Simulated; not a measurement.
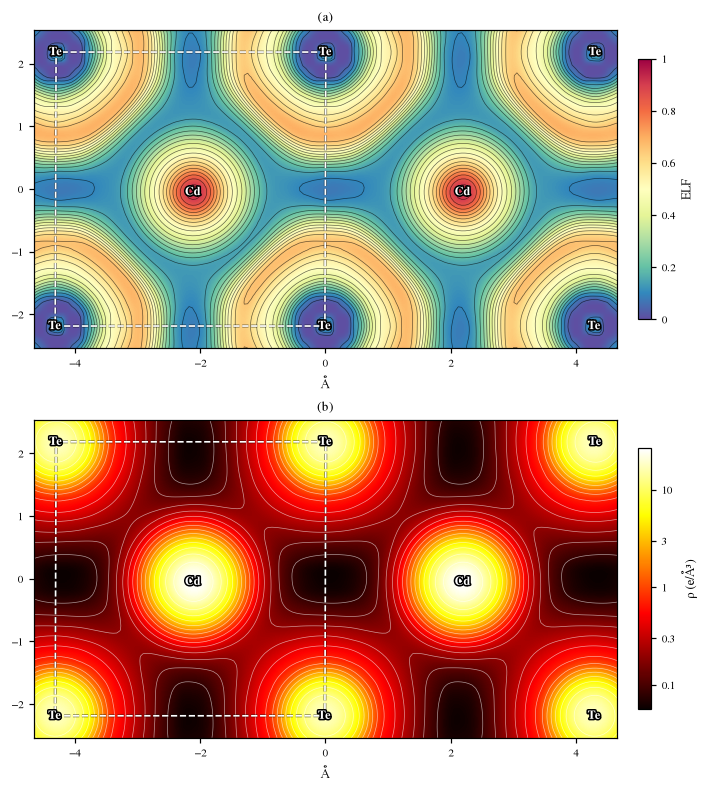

*CdTe. (a) electron localisation function; (b) valence electron density on the (001) plane of the conventional cell.*

Space group P-1; a structure from a database of computed crystals, not necessarily the ambient phase; changed on purpose from its base cell (cell strained at random at fixed volume); computed pressure about −4 GPa in this cell.

Computed with an electronic-structure code, Kohn-Sham DFT of a periodic cell, PBEsol0, built-in PAW.

Core electrons are frozen (PAW), and the valence fields are smoothed inside the atomic spheres.

Input file:

```
crystal:
  lattice:
    - [3.047655, -3.03783, -0.006088]
    - [3.095872, 3.08559, -0.017911]
    - [-0.023843, -0.011635, 6.143618]
  atoms:
    - { symbol: Te, position: [0.233863, 0.766137, 0.25] }
    - { symbol: Te, position: [0.766137, 0.233863, 0.75] }
    - { symbol: Cd, position: [0.72297, 0.27703, 0.25] }
    - { symbol: Cd, position: [0.27703, 0.72297, 0.75] }
hamiltonian:
  xc: { exchange: pbesol, correlation: pbesol, exx: { coeff: 0.25 } }
  pseudopotentials: { kind: paw }
kpoints:
  mp_grid: { grid: [4, 4, 3] }
scf:
  occupations: { method: fermi_dirac, width: 0.1 }
output:
  forces: true
  stress: true
  eigenvalues: true
  write_density: true
  write_potential: true
  elf: true
  volumetric_format: npy
```

Command:

```sh
dft run input.yaml --threads 2 --pin off --max-ram 5632MiB --backend cpu --events-out ev --progress --plain --runs-dir out
```

Below, planes, directions and counts refer to the conventional cell (a = 4.30 Å, b = 4.37 Å, c = 6.14 Å, α = 89.53°, β = 89.84°, γ = 89.81°).

Q: What do the fields say about this system?

A:
- The plane passes through Te and Cd nuclei.
- Cd–Te (3.00 Å): ρ is about 0.25 e/Å³ halfway; the ELF peaks at about 0.65 in the valence shell of Te, 1.3 Å from its nucleus, and drops to about 0.15 between the two atoms.
- Cd–Te (3.07 Å): ρ at the midpoint is about 0.22 e/Å³; the ELF peaks at about 0.70 in the valence shell of Te, 1.3 Å from its nucleus, and drops to about 0.15 between the two atoms.
- Cd–Te (3.13 Å): the density is about 0.2 e/Å³ at the midpoint; the ELF peaks at about 0.70 in the valence shell of Te, 1.3 Å from its nucleus, and drops to about 0.15 between the two atoms.
- Between the atoms the lowest density in this plane is 0.06 e/Å³.
- The features right at Cd lie inside the PAW spheres, where the map follows smoothed inner orbitals and isn't to be read closely.

Q: Metal or insulator at this level of theory?

A: It is gapless in this calculation (a metal or semimetal).

The PBEsol0 single point behind this (4 atoms in its input) needed 2.1 min of wall time on 2 threads of AMD EPYC 7R13 (Zen 3), with a peak memory of 2.6 GiB. The host was shared with other jobs. The program was a development build.
